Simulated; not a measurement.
# H_F in NaF: formation energy and charge states

H on an F site (H_F) in NaF (Fm3̄m), in a supercell of 54 atoms, by PBEsol. Formation energies are given with chemical potentials of the pure elements. For F that is the F-rich limit. Other conditions shift all charge states alike, by an amount that depends on the compounds of H too. Each straight piece belongs to one charge state, whose charge is the slope; dots mark the transition levels.

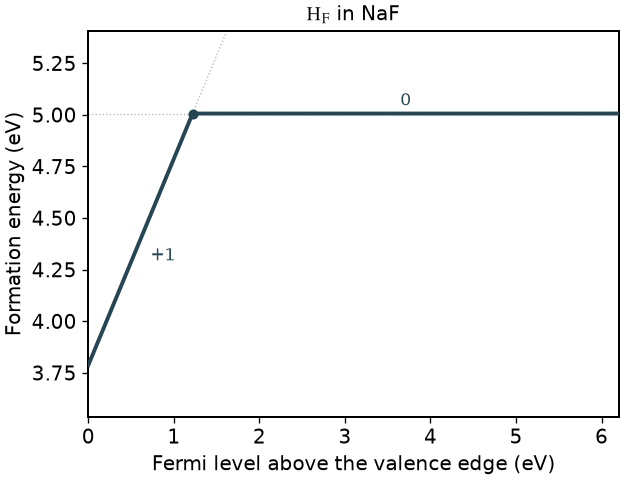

## Questions

1. Which charge state is the lowest with the Fermi level 5.0 eV above the valence edge, and what does the defect cost there?
2. Where is the level ε(+1/0)?
3. Does it act as a donor or an acceptor when the Fermi level is in the middle of the gap?

## Answers

1. 0, at 5.01 eV.
2. 1.22 eV above the valence edge, which is 4.99 eV below the conduction edge.
3. Neither: it is neutral there.

Charge states from +1 to −1 were run. In charge state −1 carriers would sit in a band of the host, so it is left out. Charged states carry corrections for the periodic images and the potential's zero, of up to 0.35 eV. PBEsol gives a gap of 6.20 eV, probably less than the measured one, and it can misplace deep levels by an eV or more. The chemical potential of H is that of the pure element; where a compound with the host's elements holds it more firmly, the true limit is lower, which raises all these energies alike and leaves the levels alone.

Values given without a source come from calculations.

Wall times in the study that this comes from, which may hold more runs than are used here, all on 4 threads of Arm Neoverse V1, shared host:

| run | level | formula | atoms | charge | k-mesh | cutoff | runs | wall time |
| --- | --- | --- | --- | --- | --- | --- | --- | --- |
| relaxation of atoms | PBEsol, spin-polarised | Na27HF26 | 54 | -1 | 1×1×1 | 420 eV | 1 | 71 s |
| relaxation of atoms | PBEsol | Na27HF26 | 54 | 0 | 1×1×1 | 420 eV | 1 | 33 s |
| relaxation of atoms | PBEsol, spin-polarised | Na27HF26 | 54 | +1 | 1×1×1 | 420 eV | 1 | 2 min |
| SCF and bands | PBEsol | NaF | 2 | 0 | 3×3×3 | 420 eV | 1 | 0.56 s |
| SCF and fields at the nuclei, from a saved state | PBEsol, spin-polarised | Na27HF26 | 54 | -1 | 2×2×2 | 420 eV | 1 | 2.5 min |
| SCF, from a saved state | PBEsol | Na27HF26 | 54 | 0 | 2×2×2 | 420 eV | 3 | 47 to 51 s each |
| SCF and fields at the nuclei, from a saved state | PBEsol, spin-polarised | Na27HF26 | 54 | +1 | 2×2×2 | 420 eV | 1 | 1.9 min |
| SCF and bands | PBEsol | NaF | 2 | 0 | 6×6×6 | 420 eV | 1 | 0.66 s |
| place-levels (post-processing) | PBEsol | Na27HF26 | 54 | 0 | – | – | 1 | 0.35 s |

Each time is that of one step. Some steps read the files of earlier runs, which need not all be listed here.
